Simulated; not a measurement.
# C4H4F6O: one molecule under many settings

How do the results and run time of C4H4F6O respond when the settings are drawn wide?

The runs use an electronic-structure code, Gaussian basis; the settings change from run to run.

## Step 1: The molecule

The geometry comes from an earlier relaxation with PBE0-D4 in a triple-zeta def2 set; it is a stationary point, not always the lowest conformer.

SMILES `FCC(F)C(F)(F)OC(F)F`, 15 atoms, charge 0, spin multiplicity 1.

Atoms are counted from 1 here; the program's logs count them from 0.

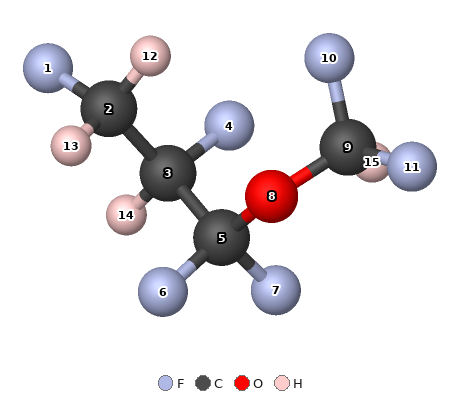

The geometry (fluorine light blue, carbon dark grey, oxygen red, hydrogen pink); atoms are numbered from 1 in the order of the file.

## Step 2: PBE-QIDH/6-31G*

File in.yaml:

```yaml
crystal:
  periodic: [false, false, false]
  atoms:
    - {symbol: F, position_ang: [-1.638502, 1.530087, -2.032575]}
    - {symbol: C, position_ang: [-0.738767, 1.305106, -1.018324]}
    - {symbol: C, position_ang: [-1.110787, 0.030854, -0.305242]}
    - {symbol: F, position_ang: [-0.801422, -1.059487, -1.084853]}
    - {symbol: C, position_ang: [-0.379704, -0.121775, 1.028225]}
    - {symbol: F, position_ang: [-0.793323, 0.845247, 1.853974]}
    - {symbol: F, position_ang: [-0.711846, -1.305795, 1.579031]}
    - {symbol: O, position_ang: [0.987423, 0.004584, 0.972017]}
    - {symbol: C, position_ang: [1.727608, -0.990934, 0.368622]}
    - {symbol: F, position_ang: [2.148748, -0.556967, -0.831641]}
    - {symbol: F, position_ang: [2.809348, -1.185806, 1.124413]}
    - {symbol: H, position_ang: [0.261786, 1.219858, -1.447636]}
    - {symbol: H, position_ang: [-0.773796, 2.148123, -0.323306]}
    - {symbol: H, position_ang: [-2.185231, 0.010260, -0.100396]}
    - {symbol: H, position_ang: [1.176867, -1.924155, 0.246993]}
basis:
  gaussian: {orbitals: "6-31G*"}
hamiltonian: {xc: {name: PBE-QIDH}}
output: {forces: true}
```

Command:

```console
dft run in.yaml --threads 5 --pin off --events-out ev --progress --plain --max-ram 66560MiB --backend cpu
```

The log of the run:

```text
Functional definition: PBE-QIDH
  name "PBE-QIDH"
  cite "Brémond, Sancho-García, Pérez-Jiménez & Adamo, J. Chem. Phys. 141, 031101 (2014) doi:10.1063/1.4890314"
  cite "Perdew, Burke & Ernzerhof, Phys. Rev. Lett. 77, 3865 (1996) doi:10.1103/PhysRevLett.77.3865"
  parameter a = 3^(-1/3)
  parameter c = 1/3
  exchange = (1 - a)*pbe_x + a*exact_x
  correlation = (1 - c)*pbe_c + c*(mp2_os + mp2_ss)
1586 factors; integrals over basis functions are off by at most 1.2e-3 eV
mean field evaluation 1: about -22506.8182 eV, gradient 5.6e1 eV
mean field evaluation 2: about -22506.8290 eV, gradient 5.6e1 eV
mean field evaluation 4: about -22512.1860 eV, gradient 3.8e0 eV
mean field evaluation 8: about -22512.2209 eV, gradient 9.4e-2 eV
mean field evaluation 16: about -22512.2210 eV, gradient 4.7e-5 eV
mean field -22512.22095137 eV, -827.3088606313 hartree, gradient 5.3e-6 eV, S^2 0.000000; 0 other end points of the search recorded, 0 dependent functions left out
11 core orbitals not correlated: weight in the atoms' cores, before any rotation towards them, 1.000 or more for the frozen orbitals, at most 0.000 for the correlated occupied ones
reference -22512.22095674 eV, -827.3088608289 hartree; 34, 34 occupied and 128, 128 virtual orbitals, 1586 factors
second order -52.18456016 eV of doubles, -0.00000000 eV of singles
the calculation of the forces begins
Total energy: -22529.61581013 eV, -827.9481099002 hartree
Atom 0 at    -1.638502     1.530087    -2.032575 Å, force    -0.002733    -0.082306     0.065800 eV/Å
Atom 1 at    -0.738767     1.305106    -1.018324 Å, force     0.128031     0.093514     0.019542 eV/Å
Atom 2 at    -1.110787     0.030854    -0.305242 Å, force    -0.029105     0.051961     0.206932 eV/Å
Atom 3 at    -0.801422    -1.059487    -1.084853 Å, force     0.118994     0.037048     0.080454 eV/Å
Atom 4 at    -0.379704    -0.121775     1.028225 Å, force    -0.057173    -0.072148    -0.146286 eV/Å
Atom 5 at    -0.793323     0.845247     1.853974 Å, force     0.023340     0.001409    -0.076539 eV/Å
Atom 6 at    -0.711846    -1.305795     1.579031 Å, force     0.053343     0.035135    -0.106842 eV/Å
Atom 7 at     0.987423     0.004584     0.972017 Å, force    -0.054180    -0.005193    -0.093106 eV/Å
Atom 8 at     1.727608    -0.990934     0.368622 Å, force    -0.095450    -0.197330    -0.049429 eV/Å
Atom 9 at     2.148748    -0.556967    -0.831641 Å, force    -0.115940     0.011771     0.095101 eV/Å
Atom 10 at     2.809348    -1.185806     1.124413 Å, force    -0.112630     0.034752    -0.041506 eV/Å
Atom 11 at     0.261786     1.219858    -1.447636 Å, force    -0.114086    -0.038888     0.107911 eV/Å
Atom 12 at    -0.773796     2.148123    -0.323306 Å, force     0.025581    -0.116493    -0.070406 eV/Å
Atom 13 at    -2.185231     0.010260    -0.100396 Å, force     0.144028     0.027803    -0.027077 eV/Å
Atom 14 at     1.176867    -1.924155     0.246993 Å, force     0.087980     0.218967     0.035451 eV/Å
Dipole moment:    -0.167389    -0.011307     0.085018 e Å
```

Wall time 17 s (5 threads of AMD EPYC 7R13, shared host); peak memory 0.67 GiB.

Largest force 0.239 eV/Å, dipole 0.90 D.

## Step 3: r2SCAN0/def2-SVP

Set apart from the defaults: a point charge of 2.00 e beside it, the search for lower states set to off.

in.yaml, as its differences from that of step 2:

```diff
@@ -19,4 +19,5 @@
 basis:
-  gaussian: {orbitals: "6-31G*"}
-hamiltonian: {xc: {name: PBE-QIDH}}
+  gaussian: {orbitals: def2-SVP, point_charges: [{charge: 2.00, position_ang: [6.297, -0.132, 0.177]}]}
+hamiltonian: {xc: {name: r2SCAN0}}
+scf: {lower_state_search: off}
 output: {forces: true}
```

The command is unchanged.

The log of the run:

```text
Functional definition: r2SCAN0
  name "r2SCAN0"
  cite "Bursch, Neugebauer, Ehlert & Grimme, J. Chem. Phys. 156, 134105 (2022) doi:10.1063/5.0086040"
  cite "Furness, Kaplan, Ning, Perdew & Sun, J. Phys. Chem. Lett. 11, 8208 (2020) doi:10.1021/acs.jpclett.0c02405"
  cite "Furness, Kaplan, Ning, Perdew & Sun, J. Phys. Chem. Lett. 11, 9248 (2020) doi:10.1021/acs.jpclett.0c03077"
  parent r2scan
  parameter a = 0.25
  parameter k0 = 0.174
  parameter k1 = 0.065
  parameter a1 = 4.9479
  exchange = (1 - a)*r2scan_x(k0 = k0, k1 = k1, a1 = a1) + a*exact_x
  correlation = r2scan_c
these checks for a lower state are left out or cut short: stability, starts, cluster_reference, orbital_swaps, neighbouring_geometries, increment
1691 factors; integrals over basis functions are off by at most 1.5e-3 eV
mean field evaluation 1: about -22526.5690 eV, gradient 5.3e1 eV
mean field evaluation 2: about -22525.5403 eV, gradient 5.9e1 eV
mean field evaluation 4: about -22530.8932 eV, gradient 1.8e0 eV
mean field evaluation 8: about -22531.4208 eV, gradient 2.9e-1 eV
mean field evaluation 16: about -22531.4209 eV, gradient 2.3e-4 eV
mean field -22531.42092429 eV, -828.0144466222 hartree, gradient 5.4e-6 eV, S^2 0.000000; 0 other end points of the search recorded, 0 dependent functions left out
the calculation of the forces begins
reference -22531.42092987 eV, -828.0144468273 hartree; 45, 45 occupied and 129, 129 virtual orbitals, 1691 factors
Total energy: -22531.42092987 eV, -828.0144468273 hartree
Atom 0 at    -1.638502     1.530087    -2.032575 Å, force     0.500196    -0.189628     0.529498 eV/Å
Atom 1 at    -0.738767     1.305106    -1.018324 Å, force    -0.751056     0.065254    -0.540343 eV/Å
Atom 2 at    -1.110787     0.030854    -0.305242 Å, force     0.287269    -0.107381    -0.136607 eV/Å
Atom 3 at    -0.801422    -1.059487    -1.084853 Å, force     0.223828     0.213194     0.279905 eV/Å
Atom 4 at    -0.379704    -0.121775     1.028225 Å, force    -1.534569     0.028187     0.576745 eV/Å
Atom 5 at    -0.793323     0.845247     1.853974 Å, force     0.387358    -0.434133    -0.435984 eV/Å
Atom 6 at    -0.711846    -1.305795     1.579031 Å, force     0.471290     0.473209    -0.325164 eV/Å
Atom 7 at     0.987423     0.004584     0.972017 Å, force     1.172325    -0.754546    -0.526796 eV/Å
Atom 8 at     1.727608    -0.990934     0.368622 Å, force    -1.921258     0.696112     0.140876 eV/Å
Atom 9 at     2.148748    -0.556967    -0.831641 Å, force     0.471065     0.007560     0.217437 eV/Å
Atom 10 at     2.809348    -1.185806     1.124413 Å, force     0.928620     0.127066     0.017456 eV/Å
Atom 11 at     0.261786     1.219858    -1.447636 Å, force     0.166627    -0.047240    -0.045334 eV/Å
Atom 12 at    -0.773796     2.148123    -0.323306 Å, force     0.008325     0.072412     0.133051 eV/Å
Atom 13 at    -2.185231     0.010260    -0.100396 Å, force    -0.097471     0.038326     0.073973 eV/Å
Atom 14 at     1.176867    -1.924155     0.246993 Å, force    -0.053314    -0.128568    -0.010206 eV/Å
Dipole moment:    -0.564884     0.028225     0.074790 e Å
Checks for a lower state left out: stability, starts, cluster_reference, orbital_swaps, neighbouring_geometries, increment
```

It took 5.5 s on 5 threads of AMD EPYC 7R13, shared host; peak memory 0.51 GiB.

Largest force 2.048 eV/Å, dipole 2.74 D.

## Step 4: SVWN5/def2-TZVPP

in.yaml, as its differences from that of step 3:

```diff
@@ -19,5 +19,3 @@
 basis:
-  gaussian: {orbitals: def2-SVP, point_charges: [{charge: 2.00, position_ang: [6.297, -0.132, 0.177]}]}
-hamiltonian: {xc: {name: r2SCAN0}}
-scf: {lower_state_search: off}
-output: {forces: true}
+  gaussian: {orbitals: def2-TZVPP}
+hamiltonian: {xc: {name: SVWN5}}
```

Command:

```console
dft run in.yaml --threads 5 --pin off --events-out ev --progress --plain --max-ram 66560MiB --backend cuda --devices 0, --max-vram 37GiB
```

The log of the run:

```text
Functional definition: SVWN5
  name "SVWN5"
  cite "Dirac, Proc. Camb. Phil. Soc. 26, 376 (1930) doi:10.1017/S0305004100016108"
  cite "Slater, Phys. Rev. 81, 385 (1951) doi:10.1103/PhysRev.81.385"
  cite "Vosko, Wilk & Nusair, Can. J. Phys. 58, 1200 (1980) doi:10.1139/p80-159"
  exchange = slater_x
  correlation = vwn5_c
2043 factors; their error is unknown
mean field evaluation 1: about -22408.3669 eV, gradient 6.9e1 eV
mean field evaluation 2: about -22399.2176 eV, gradient 1.0e2 eV
mean field evaluation 4: about -22416.5275 eV, gradient 6.9e0 eV
mean field evaluation 8: about -22416.6040 eV, gradient 2.3e-1 eV
mean field evaluation 16: about -22416.5574 eV, gradient 5.6e-4 eV
mean field -22416.55739167 eV, -823.7932896555 hartree, gradient 4.5e-5 eV, S^2 0.000000; 0 other end points of the search recorded, 0 dependent functions left out
reference -22416.55742322 eV, -823.7932908150 hartree; 45, 45 occupied and 352, 352 virtual orbitals, 2043 factors
Total energy: -22416.55742322 eV, -823.7932908150 hartree
```

Wall time 8 s (1 × H100 (card shared with other runs) with 5 threads of AMD EPYC 7R13, shared host); peak host memory 0.87 GiB.

## Step 5: revPBE/6-31G

This run has density fitting with def2-universal-jkfit, D4 dispersion.

in.yaml, as its differences from that of step 4:

```diff
@@ -19,3 +19,4 @@
 basis:
-  gaussian: {orbitals: def2-TZVPP}
-hamiltonian: {xc: {name: SVWN5}}
+  gaussian: {orbitals: 6-31G, fitting: {mean_field: def2-universal-jkfit}}
+hamiltonian: {xc: {name: revPBE}, dispersion: d4}
+output: {forces: true}
```

Command:

```console
dft run in.yaml --threads 5 --pin off --events-out ev --progress --plain --max-ram 66560MiB --backend cpu
```

The log of the run:

```text
Functional definition: revPBE
  name "revPBE"
  cite "Zhang & Yang, Phys. Rev. Lett. 80, 890 (1998) doi:10.1103/PhysRevLett.80.890"
  cite "Perdew, Burke & Ernzerhof, Phys. Rev. Lett. 77, 3865 (1996) doi:10.1103/PhysRevLett.77.3865"
  parameter kappa = 1.245
  parameter beta = 0.06672455060314922
  exchange = pbe_x(kappa = kappa, mu = beta*pi^2/3)
  correlation = pbe_c(beta = beta)
911 factors; integrals over basis functions are off by at most 3.9e-2 eV
mean field evaluation 1: about -22541.6686 eV, gradient 5.8e1 eV
mean field evaluation 2: about -22533.5680 eV, gradient 9.1e1 eV
mean field evaluation 4: about -22547.3015 eV, gradient 3.8e0 eV
mean field evaluation 8: about -22547.3281 eV, gradient 1.0e-1 eV
mean field evaluation 16: about -22547.3281 eV, gradient 1.6e-5 eV
mean field -22547.32809828 eV, -828.5990244839 hartree, gradient 1.7e-5 eV, S^2 0.000000; 0 other end points of the search recorded, 0 dependent functions left out
the calculation of the forces begins
reference -22547.32812145 eV, -828.5990253353 hartree; 45, 45 occupied and 62, 62 virtual orbitals, 911 factors
Total energy: -22548.50201405 eV, -828.6421650927 hartree
Atom 0 at    -1.638502     1.530087    -2.032575 Å, force    -1.731259     0.404200    -1.938539 eV/Å
Atom 1 at    -0.738767     1.305106    -1.018324 Å, force     1.316366     0.015074     1.301312 eV/Å
Atom 2 at    -1.110787     0.030854    -0.305242 Å, force    -0.519904     1.478397     1.193954 eV/Å
Atom 3 at    -0.801422    -1.059487    -1.084853 Å, force     0.659765    -2.121207    -1.519245 eV/Å
Atom 4 at    -0.379704    -0.121775     1.028225 Å, force    -0.309002     0.498281    -2.100659 eV/Å
Atom 5 at    -0.793323     0.845247     1.853974 Å, force    -1.021577     2.403823     1.883106 eV/Å
Atom 6 at    -0.711846    -1.305795     1.579031 Å, force    -0.792238    -2.919260     1.205390 eV/Å
Atom 7 at     0.987423     0.004584     0.972017 Å, force     0.731831     1.467790     0.531129 eV/Å
Atom 8 at     1.727608    -0.990934     0.368622 Å, force    -1.599447    -1.665339     0.099262 eV/Å
Atom 9 at     2.148748    -0.556967    -0.831641 Å, force     0.817291     1.005827    -2.929253 eV/Å
Atom 10 at     2.809348    -1.185806     1.124413 Å, force     2.511861    -0.583252     1.891401 eV/Å
Atom 11 at     0.261786     1.219858    -1.447636 Å, force     0.377404    -0.063402     0.021921 eV/Å
Atom 12 at    -0.773796     2.148123    -0.323306 Å, force     0.098601     0.227355     0.293142 eV/Å
Atom 13 at    -2.185231     0.010260    -0.100396 Å, force    -0.323081     0.086669     0.089002 eV/Å
Atom 14 at     1.176867    -1.924155     0.246993 Å, force    -0.216612    -0.234955    -0.021922 eV/Å
Dipole moment:    -0.185700    -0.021286     0.063093 e Å
```

Run time: 2.1 s. Hardware: 5 threads of AMD EPYC 7R13, shared host.

Largest force 3.256 eV/Å, dipole 0.95 D.

## Step 6: PBE/cc-pVTZ-DK

Set apart from the defaults: atoms shaken by 0.03 Å, the search for lower states set to light.

File in.yaml:

```yaml
crystal:
  periodic: [false, false, false]
  atoms:
    - {symbol: F, position_ang: [-1.660975, 1.598431, -2.015243]}
    - {symbol: C, position_ang: [-0.786040, 1.312206, -1.015462]}
    - {symbol: C, position_ang: [-1.123143, -0.006951, -0.314867]}
    - {symbol: F, position_ang: [-0.869557, -1.028788, -1.146905]}
    - {symbol: C, position_ang: [-0.349290, -0.138593, 0.987693]}
    - {symbol: F, position_ang: [-0.808165, 0.813874, 1.852520]}
    - {symbol: F, position_ang: [-0.727613, -1.313461, 1.587786]}
    - {symbol: O, position_ang: [1.013079, -0.001826, 0.979513]}
    - {symbol: C, position_ang: [1.723617, -1.011637, 0.368862]}
    - {symbol: F, position_ang: [2.173695, -0.544857, -0.839613]}
    - {symbol: F, position_ang: [2.810306, -1.187596, 1.108952]}
    - {symbol: H, position_ang: [0.237928, 1.190170, -1.517312]}
    - {symbol: H, position_ang: [-0.758638, 2.146844, -0.322621]}
    - {symbol: H, position_ang: [-2.210905, 0.026460, -0.107938]}
    - {symbol: H, position_ang: [1.188062, -1.911910, 0.202179]}
basis:
  gaussian: {orbitals: cc-pVTZ-DK}
hamiltonian: {xc: {name: PBE}}
scf: {lower_state_search: light}
output: {forces: true}
```

Command:

```console
dft run in.yaml --threads 5 --pin off --events-out ev --progress --plain --max-ram 66560MiB --backend cuda --devices 0, --max-vram 37GiB
```

The log of the run:

```text
Functional definition: PBE
  name "PBE"
  cite "Perdew, Burke & Ernzerhof, Phys. Rev. Lett. 77, 3865 (1996) doi:10.1103/PhysRevLett.77.3865"
  parent pbe
  parameter kappa = 0.804
  parameter beta = 0.06672455060314922
  exchange = pbe_x(kappa = kappa, mu = beta*pi^2/3)
  correlation = pbe_c(beta = beta)
1943 factors; their error is unknown
mean field evaluation 1: about -22557.4242 eV, gradient 6.8e1 eV
mean field evaluation 2: about -22550.1964 eV, gradient 9.5e1 eV
mean field evaluation 4: about -22564.5741 eV, gradient 5.4e0 eV
mean field evaluation 8: about -22564.6273 eV, gradient 2.4e-1 eV
mean field evaluation 16: about -22564.5275 eV, gradient 9.1e-3 eV
mean field -22564.52749194 eV, -829.2310905429 hartree, gradient 2.6e-5 eV, S^2 0.000000; 0 other end points of the search recorded, 0 dependent functions left out
the calculation of the forces begins
reference -22564.52752396 eV, -829.2310917196 hartree; 45, 45 occupied and 341, 341 virtual orbitals, 1943 factors
Total energy: -22564.52752396 eV, -829.2310917196 hartree
Relativity: scalar
Atom 0 at    -1.660975     1.598431    -2.015243 Å, force    -1.040487     0.024721    -0.634286 eV/Å
Atom 1 at    -0.786040     1.312206    -1.015462 Å, force     2.254566    -0.558261    -0.452888 eV/Å
Atom 2 at    -1.123143    -0.006951    -0.314867 Å, force    -0.787078     2.187408    -0.036582 eV/Å
Atom 3 at    -0.869557    -1.028788    -1.146905 Å, force     0.449005    -1.558283    -0.901528 eV/Å
Atom 4 at    -0.349290    -0.138593     0.987693 Å, force    -1.240972     0.074234     1.302235 eV/Å
Atom 5 at    -0.808165     0.813874     1.852520 Å, force     0.160866     0.508468    -0.262924 eV/Å
Atom 6 at    -0.727613    -1.313461     1.587786 Å, force     0.306485    -0.679976    -0.184735 eV/Å
Atom 7 at     1.013079    -0.001826     0.979513 Å, force    -0.410310     0.222208     0.095777 eV/Å
Atom 8 at     1.723617    -1.011637     0.368862 Å, force     1.057781     1.262857    -0.707917 eV/Å
Atom 9 at     2.173695    -0.544857    -0.839613 Å, force    -0.113238    -0.036006    -0.402941 eV/Å
Atom 10 at     2.810306    -1.187596     1.108952 Å, force     0.793455    -0.550930     0.721910 eV/Å
Atom 11 at     0.237928     1.190170    -1.517312 Å, force    -0.913373     0.172030     0.744949 eV/Å
Atom 12 at    -0.758638     2.146844    -0.322621 Å, force     0.022222     0.284980     0.424174 eV/Å
Atom 13 at    -2.210905     0.026460    -0.107938 Å, force     0.181235    -0.231150     0.319506 eV/Å
Atom 14 at     1.188062    -1.911910     0.202179 Å, force    -0.720159    -1.122299    -0.024750 eV/Å
Dipole moment:    -0.122703    -0.045901     0.044210 e Å
```

It took 8.5 s on 1 × H100 (card shared with other runs) with 5 threads of AMD EPYC 7R13, shared host; peak host memory 0.89 GiB.

Largest force 2.366 eV/Å, dipole 0.66 D.

## Step 7: B3LYP5/cc-pVDZ

Set apart from the defaults: a point charge of 2.00 e beside it, high accuracy.

File in.yaml:

```yaml
crystal:
  periodic: [false, false, false]
  atoms:
    - {symbol: F, position_ang: [-1.638502, 1.530087, -2.032575]}
    - {symbol: C, position_ang: [-0.738767, 1.305106, -1.018324]}
    - {symbol: C, position_ang: [-1.110787, 0.030854, -0.305242]}
    - {symbol: F, position_ang: [-0.801422, -1.059487, -1.084853]}
    - {symbol: C, position_ang: [-0.379704, -0.121775, 1.028225]}
    - {symbol: F, position_ang: [-0.793323, 0.845247, 1.853974]}
    - {symbol: F, position_ang: [-0.711846, -1.305795, 1.579031]}
    - {symbol: O, position_ang: [0.987423, 0.004584, 0.972017]}
    - {symbol: C, position_ang: [1.727608, -0.990934, 0.368622]}
    - {symbol: F, position_ang: [2.148748, -0.556967, -0.831641]}
    - {symbol: F, position_ang: [2.809348, -1.185806, 1.124413]}
    - {symbol: H, position_ang: [0.261786, 1.219858, -1.447636]}
    - {symbol: H, position_ang: [-0.773796, 2.148123, -0.323306]}
    - {symbol: H, position_ang: [-2.185231, 0.010260, -0.100396]}
    - {symbol: H, position_ang: [1.176867, -1.924155, 0.246993]}
basis:
  gaussian: {orbitals: cc-pVDZ, point_charges: [{charge: 2.00, position_ang: [6.249, 0.463, 0.279]}]}
hamiltonian: {xc: {name: B3LYP5}}
accuracy: high
output: {forces: true}
```

Command:

```console
dft run in.yaml --threads 5 --pin off --events-out ev --progress --plain --max-ram 66560MiB --backend cpu
```

The log of the run:

```text
Functional definition: B3LYP5
  name "B3LYP5"
  cite "Stephens, Devlin, Chabalowski & Frisch, J. Phys. Chem. 98, 11623 (1994) doi:10.1021/j100096a001"
  cite "Becke, Phys. Rev. A 38, 3098 (1988) doi:10.1103/PhysRevA.38.3098"
  cite "Lee, Yang & Parr, Phys. Rev. B 37, 785 (1988) doi:10.1103/PhysRevB.37.785"
  cite "Vosko, Wilk & Nusair, Can. J. Phys. 58, 1200 (1980) doi:10.1139/p80-159"
  parameter a0 = 0.2
  parameter ax = 0.72
  parameter ac = 0.81
  exchange = (1 - a0 - ax)*slater_x + ax*b88_x + a0*exact_x
  correlation = (1 - ac)*vwn5_c + ac*lyp_c
4116 factors; integrals over basis functions are off by at most 4.1e-9 eV
mean field evaluation 1: about -22547.3295 eV, gradient 5.9e1 eV
mean field evaluation 2: about -22544.3465 eV, gradient 7.4e1 eV
mean field evaluation 4: about -22552.6805 eV, gradient 2.4e0 eV
mean field evaluation 8: about -22553.1028 eV, gradient 3.6e-1 eV
mean field evaluation 16: about -22553.1030 eV, gradient 2.4e-4 eV
mean field -22553.10297748 eV, -828.8112473801 hartree, gradient 1.5e-8 eV, S^2 0.000000; 0 other end points of the search recorded, 0 dependent functions left out
the calculation of the forces begins
reference -22553.10301627 eV, -828.8112488057 hartree; 45, 45 occupied and 129, 129 virtual orbitals, 4116 factors
Total energy: -22553.10301627 eV, -828.8112488057 hartree
Atom 0 at    -1.638502     1.530087    -2.032575 Å, force    -0.091385     0.019360    -0.178741 eV/Å
Atom 1 at    -0.738767     1.305106    -1.018324 Å, force    -0.315223     0.117755    -0.141616 eV/Å
Atom 2 at    -1.110787     0.030854    -0.305242 Å, force     0.008612     0.216676     0.172349 eV/Å
Atom 3 at    -0.801422    -1.059487    -1.084853 Å, force     0.316329    -0.503662    -0.301546 eV/Å
Atom 4 at    -0.379704    -0.121775     1.028225 Å, force    -1.512968    -0.046957    -0.144638 eV/Å
Atom 5 at    -0.793323     0.845247     1.853974 Å, force     0.066095     0.374284     0.286607 eV/Å
Atom 6 at    -0.711846    -1.305795     1.579031 Å, force     0.161149    -0.418636     0.153999 eV/Å
Atom 7 at     0.987423     0.004584     0.972017 Å, force     1.521685     0.057422    -0.072357 eV/Å
Atom 8 at     1.727608    -0.990934     0.368622 Å, force    -2.297287    -0.108476     0.141034 eV/Å
Atom 9 at     2.148748    -0.556967    -0.831641 Å, force     0.757239     0.381895    -0.759983 eV/Å
Atom 10 at     2.809348    -1.185806     1.124413 Å, force     1.613252     0.014237     0.632640 eV/Å
Atom 11 at     0.261786     1.219858    -1.447636 Å, force     0.351525    -0.050929    -0.124482 eV/Å
Atom 12 at    -0.773796     2.148123    -0.323306 Å, force     0.006521     0.245705     0.251311 eV/Å
Atom 13 at    -2.185231     0.010260    -0.100396 Å, force    -0.266400     0.036912     0.085948 eV/Å
Atom 14 at     1.176867    -1.924155     0.246993 Å, force    -0.104922    -0.241157    -0.032502 eV/Å
Dipole moment:    -0.543860     0.003889     0.072778 e Å
```

Run time: 17 s. Hardware: 5 threads of AMD EPYC 7R13, shared host; peak memory 1.2 GiB.

Largest force 2.304 eV/Å, dipole 2.64 D.

(Part 1 of 2 ends here.)
